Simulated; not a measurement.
# Run report: Pd, single-point calculation

The run: single-point calculation of Pd (Fm-3m, 1 atom in the cell). Method and program: DFT, PBE, plane waves, norm-conserving potentials, no spin polarisation.

The structure derives from an entry of the Crystallography Open Database.

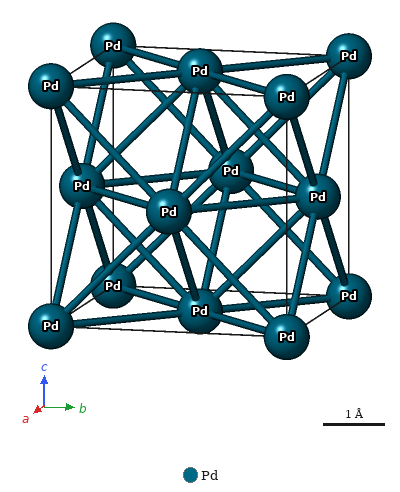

Fig. 1: The input geometry (ball-and-stick view of the cell 4 times as large as that of the calculation, set on its symmetry axes, seen slightly off an axis). Near neighbours in the crystal (not all of them lie inside the picture): Pd has 12 Pd at 2.85 Å.

**Key numbers**

| quantity | value |
| --- | --- |
| outcome | converged |
| space group (tolerance 0.01 Å) | Fm-3m (225) |
| electrons treated | 18 |
| free energy | −3686.8105 eV |
| Fermi energy | 17.055 eV |
| gap on the k-point mesh | none (metallic) |
| pressure | −10.12 GPa |
| largest force (length of the vector) | under 0.001 eV/Å |
| hardware | 1 thread of an x86-64 CPU, shared host |
| wall time | 19 s |
| peak memory | 0.39 GiB |

**Remarks**

Settings chosen away from the usual ones: hamiltonian.pseudopotentials set to {"kind": "nc", "accuracy": "standard"}; basis.ecutwfc removed. The cell is under a tension of 10.1 GPa at this level, so it is not at its equilibrium volume.

**Input**
```yaml
crystal:
  lattice:
    - [0.0, 2.018631159, 2.018631159]
    - [2.018631159, 0.0, 2.018631159]
    - [2.018631159, 2.018631159, 0.0]
  atoms:
    - { symbol: Pd, position: [0.0, 0.0, 0.0] }
kpoints:
  mp_grid: { grid: [18, 18, 18] }
hamiltonian:
  xc: pbe
  pseudopotentials: { kind: nc, accuracy: standard }
scf:
  occupations: { method: gaussian, width: 0.1 }
output:
  forces: true
  eigenvalues: true
  stress: true
```

Launch command:
```bash
dft run input.yaml --threads 1 --pin off --max-ram 1331MiB --backend cpu --events-out ev --progress --plain --runs-dir out
```

**Log**
```
Engine: dft, x86_64-unknown-linux-gnu
Pseudopotentials: kind: nc
Pseudopotential: Pd, nc, valence charge 18, recommended cutoff 1115.666836 eV (normal), Pd.nc.paw (PseudoDojo's, or run here from an input of PseudoDojo's; its table is named by hamiltonian.pseudopotentials.accuracy)
Functional definition: PBE
  parameter kappa = 0.804
  parameter beta = 0.06672455060314922
  exchange = pbe_x(kappa = kappa, mu = beta*pi^2/3)
  correlation = pbe_c(beta = beta)
Crystal: 1 atoms, lattice volume = 16.451 Å³
Basis set: ecut = 1115.666836 eV, 1411 PW (Γ), exchange–correlation on 64×64×64 points (8 copies of the dense FFT grid, shifted against one another)
Bands: 13, of which v1, the nominal top of the filled ones, is band 9 counted from 1 (8 counted from 0)
Symmetry: 48 space group operations
Space group: Fm-3m (ITA 225), of the structure as read, at distance tolerance 2.5e-5 Å
k-points: 195 of 5832
Non-local potential: Pd, projectors of the file, l = 0: 2, l = 1: 2, l = 2: 2
Initial density: superposition of atomic densities (chi_scale 0.1, normalization cell)
Initial wavefunctions: pseudopotential atomic-orbital guess
Functional: x = pbe(κ = 0.804, μ = 0.2195149727645171), c = pbe(β = 0.06672455060314922)
SCF iter   1: F=—  HF=-3687.777319 eV  |F-HF|=—  |Δ(HF+E_count)|=         —  Δρ=1.54e-1  dr2=3.78e0  ethr=3.10e-3  ⟨swp⟩=6.2  Hψ=16641  notcnv=0
preconditioner: auto → none  [metal: Δε(μ)=0.014 eV  Ē_g=12.562 eV  σ=0.100 eV  W_gap=0.08  n_scr=8 (ndim 8)  ℏωp=29.0 eV  f_vac=0.000  D(μ)=2.64/eV (n_scr^D=50)  sad-step TF]
SCF iter   2: F=—  HF=-3686.871325 eV  |F-HF|=—  |Δ(HF+E_count)|=   9.06e-1  Δρ=4.98e-2  dr2=3.19e-1  ethr=3.10e-3  ⟨swp⟩=3.8  Hψ=7198  notcnv=0
SCF iter   3: F=—  HF=-3686.811783 eV  |F-HF|=—  |Δ(HF+E_count)|=   5.95e-2  Δρ=1.39e-2  dr2=2.15e-2  ethr=1.77e-3  ⟨swp⟩=2.4  Hψ=3908  notcnv=0
SCF iter   4: F=—  HF=-3686.810501 eV  |F-HF|=—  |Δ(HF+E_count)|=   1.28e-3  Δρ=2.34e-3  dr2=3.73e-4  ethr=1.20e-4  ⟨swp⟩=2.1  Hψ=3994  notcnv=0
SCF iter   5: F=—  HF=-3686.810488 eV  |F-HF|=—  |Δ(HF+E_count)|=   1.30e-5  Δρ=1.64e-4  dr2=9.86e-7  ethr=2.07e-6  ⟨swp⟩=2.4  Hψ=4559  notcnv=0
SCF iter   6: F=—  HF=-3686.810488 eV  |F-HF|=—  |Δ(HF+E_count)|=   6.90e-8  Δρ=8.27e-6  dr2=7.64e-9  ethr=5.56e-10  ⟨swp⟩=11.0  Hψ=17887  notcnv=0
SCF iter   7: F=-3686.810488 eV  HF=-3686.810488 eV  |F-HF|=5.82e-11  |Δ(HF+E_count)|=  3.77e-10  Δρ=1.18e-6  dr2=6.82e-11  ethr=4.24e-11  ⟨swp⟩=2.2  Hψ=8870  notcnv=0
SCF 1 converged in 7 iterations: F = -3686.810488 eV  dr2 = 6.82e-11
```

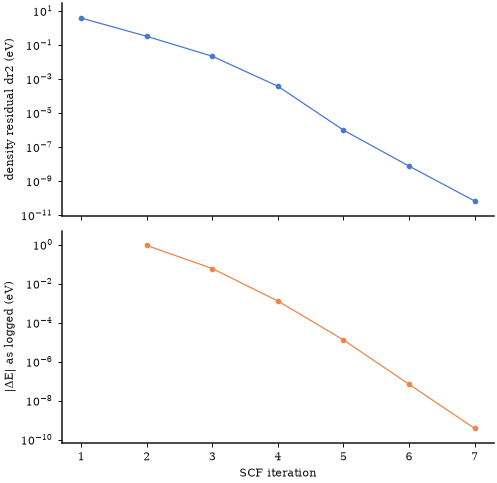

Fig. 2: Convergence of the self-consistent field: density residual dr2 and size of the energy change against the SCF iteration. The residual falls at every step.

```
SCF converged after 7 iterations
Free energy (F): -3686.810488 eV
Harris-Foulkes:  -3686.810488 eV  (|F-HF|=5.82e-11)
Internal energy: -3686.797073 eV  (E = F + TS)
E sigma→0 (E₀):  -3686.803780 eV
Entropy (-TS):   -0.013415 eV (-13.415 meV/atom)
Fermi energy:    17.054900 eV
--- Per-component energies (eV) ---
  E_band       = -179.541843
  E_kinetic    = 1238.184012
  E_local      = -2493.085563  (includes V_loc(G=0)·N_el)
  E_nonlocal   = 34.233982
  E_hartree    = 758.262771
  E_xc         = -575.244887
  E_vxc        = -475.399554  (∫ρ·V_xc dr)
  E_ewald      = -2649.147389
  E_smearing   = -0.013415  (= −TS)
  E_closure    = 0.000000  (closes the sum)
  Σ components = -3686.810488   (vs F -3686.810488, Δ=0.00e0)
--- Forces (eV/Å), atoms counted from 1 ---
  atom   1  Pd     0.00000000     0.00000000     0.00000000
  max |Σ_I F_I| component: 1.08e-30 eV/Å
--- Stress (GPa, compression-positive) ---
      -10.122344       0.000000      -0.000000
        0.000000     -10.122344       0.000000
        0.000000       0.000000     -10.122344
  P = ⅓ Tr σ = -10.1223 GPa (-101.223 kbar)
--- Band table (eV; the first three rows and the last of 195) ---
  k-point 0: bands = ["-66.7582", "-32.3365", "-32.3365", "-32.3365", "10.7131", "14.6751", "14.6751", "14.6751", "16.0256", "16.0256", "34.3172", "38.4464", "38.4464"]
  k-point 1: bands = ["-66.7572", "-32.3449", "-32.3377", "-32.3377", "10.8155", "14.6423", "14.7085", "14.7085", "16.0105", "16.0105", "34.3946", "37.6611", "38.5333"]
  k-point 2: bands = ["-66.7544", "-32.3690", "-32.3412", "-32.3412", "11.1126", "14.5607", "14.7958", "14.7958", "15.9795", "15.9795", "34.4751", "36.1663", "38.7706"]
  k-point 194: bands = ["-66.7147", "-32.5325", "-32.5054", "-32.4422", "13.4031", "13.9221", "14.5560", "16.0107", "17.2910", "24.6734", "26.0716", "26.5929", "27.8987"]
```

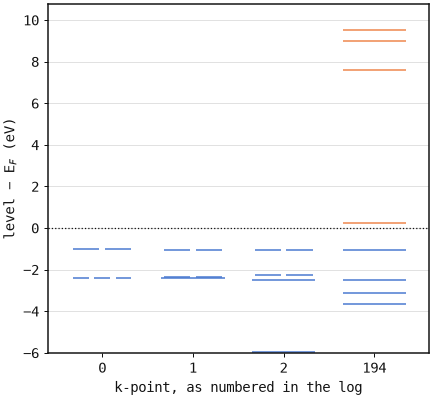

Fig. 3: Kohn–Sham levels near the Fermi level (dotted) at the few k-points that the log prints; levels within 0.02 eV of each other stand side by side. The system is metallic on the full mesh.
